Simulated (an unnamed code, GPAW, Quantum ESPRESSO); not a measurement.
# The (001) face of ZrSnTe (12-atom slab): surface electronic structure, part 9 of 9

Aim: the bands that angle-resolved photoemission would see on the (001) face of ZrSnTe (12-atom slab), and the vacuum level.

What experiments report for this system:
- Band energy, binding energy of the turning point of the alpha2 band along Gamma-X, below Fermi level: 80 meV (ARPES; flux-grown single crystal cleaved in situ, Zr and Te terminated (001) surface; surface-derived band, mainly from the top unit cell; compare with a slab calculation, not bulk). “Emergence of topological bands on the surface of ZrSnTe crystal”, 2016, arxiv:1601.07294.

unnamed code, Quantum ESPRESSO 7.5 and GPAW 26.7.0; DFT, LDA, plane-wave PAW, default files, scalar-relativistic (the session's first sound run).

So far, work function, upper face (eV): step 3 (relaxing the atoms, LDA) 4.79; step 5 (with spin–orbit coupling, LDA spin-orbit) 4.78; step 8 (Quantum ESPRESSO: planar potential) 4.82; step 11 (the same cell in GPAW, LDA, GPAW) 4.81; step 12 (GPAW with atomic orbitals, LDA, GPAW) 4.86.

## 14. GPAW: core holes

This step: DFT, LDA, PAW datasets of GPAW, plane waves, scalar-relativistic (GPAW 26.7.0).

System of this step: ZrSnTe. The cell holds 48 atoms: 16 Te, 16 Zr and 16 Sn. Its edges and angles: a = 8.194 Å, b = 8.194 Å, c = 31.473 Å, α = 90.0°, β = 90.0°, γ = 90.0°. It derives from ZrSnTe. How the cell was made: stoichiometric; both faces alike. Regions: L1, 4 atoms (4 Te); L2, 4 atoms (4 Zr); L3, 8 atoms (8 Sn); mid, 8 atoms (8 Te); rest, 24 atoms (12 Zr, 8 Sn and 4 Te). Vacuum lies along c.

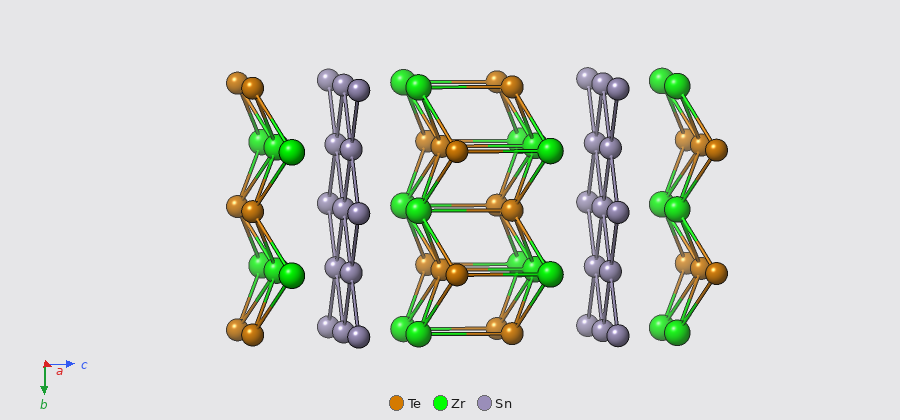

The cell of this step (tellurium orange, zirconium green, tin purple). Some periodic images of atoms are drawn too.

Core holes in GPAW use datasets generated with one core electron removed, a separate route to the same levels.

run.py reads:

```python
import json
import numpy as np
from ase import Atoms
from ase.parallel import paropen
from gpaw import GPAW, PW, FermiDirac, Mixer, MixerDif, setup_paths

setup_paths.insert(0, '.')
atoms = Atoms(['Te', 'Te', 'Te', 'Te', 'Zr', 'Zr', 'Zr', 'Zr', 'Sn', 'Sn', 'Sn', 'Sn', 'Sn', 'Sn', 'Sn', 'Sn', 'Zr', 'Zr', 'Zr', 'Zr', 'Te', 'Te', 'Te', 'Te', 'Te', 'Te', 'Te', 'Te', 'Zr', 'Zr', 'Zr', 'Zr', 'Sn', 'Sn', 'Sn', 'Sn', 'Sn', 'Sn', 'Sn', 'Sn', 'Zr', 'Zr', 'Zr', 'Zr', 'Te', 'Te', 'Te', 'Te'],
              cell=[[8.194159, 0.0, 0.0], [0.0, 8.194159, 0.0], [0.0, 0.0, 31.473379]],
              scaled_positions=[[0.5, 0.25, 0.742364], [0.5, 0.75, 0.742364], [1.0, 0.25, 0.742364], [1.0, 0.75, 0.742364], [0.25, 0.5, 0.708713], [0.25, 1.0, 0.708713], [0.75, 0.5, 0.708713], [0.75, 1.0, 0.708713], [0.25, 0.25, 0.637697], [0.25, 0.75, 0.637697], [0.75, 0.25, 0.637697], [0.75, 0.75, 0.637697], [0.5, 0.5, 0.637697], [0.5, 1.0, 0.637697], [1.0, 0.5, 0.637697], [1.0, 1.0, 0.637697], [0.5, 0.25, 0.566001], [0.5, 0.75, 0.566001], [1.0, 0.25, 0.566001], [1.0, 0.75, 0.566001], [0.25, 0.5, 0.533334], [0.25, 1.0, 0.533334], [0.75, 0.5, 0.533334], [0.75, 1.0, 0.533334], [0.5, 0.25, 0.466666], [0.5, 0.75, 0.466666], [1.0, 0.25, 0.466666], [1.0, 0.75, 0.466666], [0.25, 0.5, 0.433999], [0.25, 1.0, 0.433999], [0.75, 0.5, 0.433999], [0.75, 1.0, 0.433999], [0.25, 0.25, 0.362303], [0.25, 0.75, 0.362303], [0.75, 0.25, 0.362303], [0.75, 0.75, 0.362303], [0.5, 0.5, 0.362303], [0.5, 1.0, 0.362303], [1.0, 0.5, 0.362303], [1.0, 1.0, 0.362303], [0.5, 0.25, 0.291287], [0.5, 0.75, 0.291287], [1.0, 0.25, 0.291287], [1.0, 0.75, 0.291287], [0.25, 0.5, 0.257636], [0.25, 1.0, 0.257636], [0.75, 0.5, 0.257636], [0.75, 1.0, 0.257636]],
              pbc=(True, True, True))
params = dict(mode=PW(420),
              xc='LDA',
              kpts={'size': (6, 6, 1), 'gamma': True},
              occupations=FermiDirac(0.05),
              nbands=-11,
              maxiter=200,
              txt='gs.txt',
              mixer=Mixer(0.05, 8, 80))
atoms.calc = calc = GPAW(**params)
atoms.get_potential_energy()
ef = calc.get_fermi_level()
nk, ns = len(calc.get_ibz_k_points()), calc.get_number_of_spins()
out = dict(free=atoms.get_potential_energy(force_consistent=True), ef=ef, nel=calc.get_number_of_electrons(), cell=atoms.cell[:], frac=atoms.get_scaled_positions(wrap=False),
           eig=[[calc.get_eigenvalues(k, s) for k in range(nk)] for s in range(ns)], forces=atoms.get_forces(apply_constraint=False))
out['v'] = calc.get_electrostatic_potential().mean(axis=(0, 1))
out['site_potential'] = calc.get_atomic_electrostatic_potentials()
e0 = out['free'] + calc.get_reference_energy()
out['levels'] = {}
for i in [0, 4, 12, 20]:
    hole = atoms.copy()
    hole.calc = GPAW(**{**params, 'charge': -1, 'txt': f'hole{i}.txt', 'setups': {**params.get('setups', {}), i: 'hole' + params.get('setups', {}).get(atoms[i].symbol, '')}})
    out['levels'][i] = hole.get_potential_energy(force_consistent=True) + hole.calc.get_reference_energy() - e0
    with paropen('out.json', 'w') as f:
        json.dump(out, f, default=lambda a: a.tolist())
```

Command:

```sh
$ gpaw-setup -f LDA Te > setup.log
$ gpaw-setup -f LDA Zr > setup.log
$ gpaw-setup -f LDA Sn > setup.log
$ gpaw-setup -f LDA --core-hole=3d,1.0 --name=hole Te > setup.log
$ gpaw-setup -f LDA --core-hole=3d,1.0 --name=hole Sn > setup.log
$ gpaw-setup -f LDA --core-hole=3d,1.0 --name=hole Zr > setup.log
$ OMP_NUM_THREADS=1 mpirun -n 4 gpaw python run.py > run.log
```

Numbers of over 12 decimals in the logs are rounded to 6 here.

What it wrote:

```text
__  _  _
 | _ |_)|_||  |
 |__||  | ||/\| - 26.7.0

units:  Angstrom and eV
cores:  4
OpenMP: True

Versions:

Paths:

Git-hashes:

OMP_NUM_THREADS: 1

Environment variables:
  GPAW_CPUPY:          False
  GPAW_DEBUG:          False
  GPAW_MPI_BACKEND:    cgpaw
  GPAW_MPI_OPTIONS:    None
  GPAW_NO_C_EXTENSION: False
  GPAW_NO_GPU_MPI:     False
  GPAW_TRACE:          False
  GPAW_USE_GPUS:       False

Input parameters:
  mode=PW(ecut=420.0),
  kpts=MonkhorstPack(size=(6, 6, 1), gamma=True),
  maxiter=200,
  mixer=Pulay(name='pulay', nmaxold=8, beta=0.05, weight=80, sigma=0.015, g_ss=None),
  nbands=-11,
  occupations=Occupations(name='fermi-dirac', width=0.05, fixmagmom=False),
  xc=XC(name='LDA')

Diagonalizing LCAO Hamiltonian
Converting LCAO to pw mode
      .-------------------.
     /|                   |
    / |                   |
   /  |                   |
  /   |                   |
 *    |                   |
 |    |                   |
 |    |                   |
 |    |                   |
[...]
|   Te        Te         |
[...]
|Te  |  Zr Te     Zr     |
 |    |   Sn        Sn    |
 |    Zr        Zr        |
 | Sn |      Sn           |
 |   ZrSn      ZrSn       |
 Sn   |    Sn             |
[...]
|Zr  |  Te Zr     Te     |
 |   Te        Te         |
 |    Te        Te        |
[...]
|Te  |  Zr Te     Zr     |
 |    |   Sn        Sn    |
 | Sn Zr     Sn Zr        |
[...]
|   ZrSn      ZrSn       |
 Sn   |    Sn             |
 |Zr  |  Te Zr     Te     |
[...]
|    Te        Te        |
[...]
|    |                   |
 |    |                   |
 |    .-------------------.
 |   /                   /
 |  /                   /
 | /                   /
 |/                   /
 *-------------------*

Atoms  # Å, Bohr magnetons
|    | symbol |        x |        y |         z |    initial magnetic moments |
|----|--------|----------|----------|-----------|-----------------------------|
|  0 |     Te | 4.097080 | 2.048540 | 23.364704 | ( 0.0000,  0.0000,  0.0000) |
|  1 |     Te | 4.097080 | 6.145619 | 23.364704 | ( 0.0000,  0.0000,  0.0000) |
|  2 |     Te | 8.194159 | 2.048540 | 23.364704 | ( 0.0000,  0.0000,  0.0000) |
[...]
|  4 |     Zr | 2.048540 | 4.097080 | 22.305593 | ( 0.0000,  0.0000,  0.0000) |
|  5 |     Zr | 2.048540 | 8.194159 | 22.305593 | ( 0.0000,  0.0000,  0.0000) |
|  6 |     Zr | 6.145619 | 4.097080 | 22.305593 | ( 0.0000,  0.0000,  0.0000) |
[...]
|  8 |     Sn | 2.048540 | 2.048540 | 20.070479 | ( 0.0000,  0.0000,  0.0000) |
|  9 |     Sn | 2.048540 | 6.145619 | 20.070479 | ( 0.0000,  0.0000,  0.0000) |
| 10 |     Sn | 6.145619 | 2.048540 | 20.070479 | ( 0.0000,  0.0000,  0.0000) |
[...]
Projectors:      272
Spin-degeneracy: 2
Datatype:        complex128

  Storage: CPU
  Wave functions: 1_770_359_520 bytes (442_589_880 per core)
  Projectors: 490_661_440 bytes (122_665_360 per core)

Parallelization:
  kpt:    2
  domain: 2
  band:   1

Density:
  Valence electrons: 512.0
  Components: 1
  Grid points: [ 40  40 150]
  Charge: 0.0  # |e|

Potential:
  Grid points: [ 40  40 150]

species:
  Te:
    name:    Tellurium
    Z:       52.0
    valence: 6
    core:    46
    charge:  0.0  # [|e|]
    compensation charges:
      type: gauss
      rc: 0.36  # [Å]
      lmax: 2
    cutoffs:
      filter: 2.09  # [Å]
      core: 3.17  # [Å]
    projectors
    | kind |    occ | energy [eV] | rcut [Å] |
    |------|--------|-------------|----------|
    |   5s |  2.000 |     -15.337 |    1.180 |
    |   5p |  4.000 |      -6.113 |    1.196 |
    |    s |        |      11.875 |    1.180 |
    |    p |        |      21.098 |    1.196 |
    |    d |        |       0.000 |    1.238 |

    Using partial waves for Te as LCAO basis

  Zr:
    name:    Zirconium
    Z:       40.0
    valence: 12
    core:    28
    charge:  0.0  # [|e|]
    compensation charges:
      type: gauss
      rc: 0.40  # [Å]
      lmax: 2
    cutoffs:
      filter: 2.39  # [Å]
      core: 1.59  # [Å]
    projectors
    | kind |    occ | energy [eV] | rcut [Å] |
    |------|--------|-------------|----------|
    |   4s |  2.000 |     -54.491 |    1.323 |
    |   5s |  2.000 |      -4.587 |    1.323 |
    |   4p |  6.000 |     -32.510 |    1.334 |
    |   5p |  0.000 |      -1.548 |    1.334 |
    |   4d |  2.000 |      -3.736 |    1.244 |
    |    d |        |      23.475 |    1.244 |

    Using partial waves for Zr as LCAO basis

  Sn:
    name:    Tin
    Z:       50.0
    valence: 14
    core:    36
    charge:  0.0  # [|e|]
    compensation charges:
      type: gauss
      rc: 0.38  # [Å]
      lmax: 2
    cutoffs:
      filter: 2.23  # [Å]
      core: 2.35  # [Å]
    projectors
    | kind |    occ | energy [eV] | rcut [Å] |
    |------|--------|-------------|----------|
    |   5s |  2.000 |     -10.799 |    1.201 |
    |   5p |  2.000 |      -3.869 |    1.270 |
    |   4d | 10.000 |     -25.910 |    1.185 |
    |    s |        |      16.413 |    1.201 |
    |    p |        |      23.342 |    1.270 |
    |    d |        |       1.302 |    1.185 |

    Using partial waves for Sn as LCAO basis

Reference energy: -7204634.330396  # eV

eigensolver:
  PPCG
  Converge bands: occupied
  niter=2

density mixing:
  Pulay-Mixer
  Linear mixing parameters: 0.05
  Old densities: 8
  Fourier metric: weight=80, sigma=0.015

occupation numbers:
  Fermi-Dirac:
    width: 0.0500  # eV

poisson solver:
  ecut: 3360.0  # eV

xc functional:
  name: None

convergence criteria:
- Maximum [total energy] change in last 3 cyles: 0.0005 eV / valence electron
- Maximum integral of absolute [dens]ity change: 0.0001 electrons / valence electron
- Maximum integral of absolute [eigenst]ate change: 4e-08 eV^2 / valence electron
maximum number of iterations: 200

SCF iterations
|iter     |      energy | eigst |  dens |
|---------|-------------|-------|-------|
|iter:   1| -302.197368 | +0.30 |       |
|iter:   2| -301.690287 | -0.83 | -1.32 |
|iter:   3| -300.348890 | -0.20 | -1.36 |
|iter:   4| -300.539146 | -1.08 | -1.58 |
[...]
|iter:   8| -298.764441 | -1.86 | -1.80 |
|iter:   9| -298.975744 | -2.57 | -1.82 |
```

The run was cut off at its time limit.

## 15. Summary of results

| Item | Value |
| --- | --- |
| work function | 4.80 eV |

In words: The Fermi level of the (001) face of ZrSnTe (12-atom slab) lies 4.80 eV below the vacuum. Only the strongest levels a point were stored, too few to count surface states. At 21.2 eV the valence spectrum has its highest listed peaks within 10.8 eV at 1.2 eV (Zr 4d) and 2.5 eV (mixed, Zr 4d leading). At 1486.7 eV the valence spectrum has its highest listed peaks within 13 eV at 1.2 eV (mixed, Zr 4d leading), 2.5 eV (Te 5p) and 11.2 eV (Te 5s), and the deeper Sn 4d line at 21.2 eV is higher still (without the spin–orbit splitting that a measurement shows). The shell named is the one with most of the intensity, cross sections included, not always the one with most states there. In the main run, from 1486.7 eV towards hard X-rays the Te 5s share grows by 11 points, as its cross section falls more slowly with photon energy than those of the shells it gains on. With spin-orbit coupling on, the work function moves from 4.80 to 4.78 eV. The plane-wave programs agree on the work function, upper face to 0.02 eV. Over the 12 levels in this table, those of QE differ from the unnamed code's by 0.008 eV on average and 0.030 eV at most, matching each to the nearest level within 0.3 eV. Over the 12 levels in this table, those of GPAW differ from the unnamed code's by 0.003 eV on average and 0.007 eV at most, matching each to the nearest level within 0.3 eV. Over the 12 levels in this table, those of GPAW LCAO differ from the unnamed code's by 0.022 eV on average and 0.043 eV at most, matching each to the nearest level within 0.3 eV. No difference from the measured values is worked out, since they weren't matched one to one with these outputs. Semilocal functionals put filled localised shells such as Sn 4d too near the top of the filled states.

[Logs are printed without paths, hosts, clocks, repeated set-up lines and the standing remarks that a program may print on its own settings, such as how far it seeks lower states.]

[Hosts, paths, dates, database ids (printed as entryN), source tags and the programs' standing remarks are cut or masked in the printed files.]

[Maps of the electrostatic potential energy from the unnamed code leave out the sawtooth potential of an applied field or a dipole correction, so their vacuum need not be flat; work functions include it.]
